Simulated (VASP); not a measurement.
# Al₃Nb: electron bands, by element

Al₃Nb (space group I4/mmm, No. 139), a = 3.834 Å and c = 8.585 Å. Computed with PBEsol in VASP (8 × 8 × 8 k-points). The size of the dots shows how much of each state lies on each element, as shares of the weight projected on atoms.

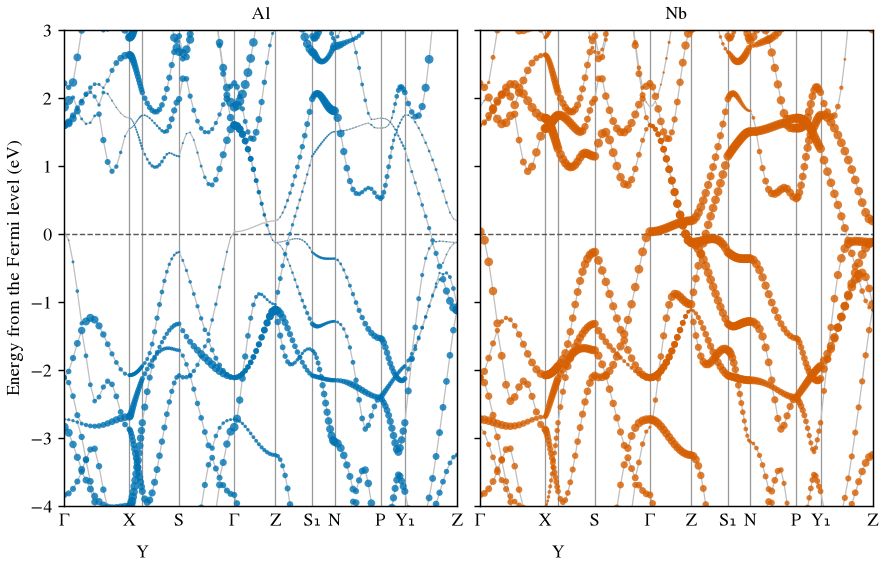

Within 0.3 eV of the Fermi level the states on these lines have 95 % of their weight on Nb and 5 % on Al. The structure is taken as given: this run doesn't tell whether it is the form that the compound takes at room conditions.

The run (VASP, SCF and bands, PBEsol, NbAl3, 4 atoms, k-mesh 8×8×8, cutoff 400 eV) took 30 s on 4 MPI ranks of AMD EPYC 9R45 (Zen 5), shared host.
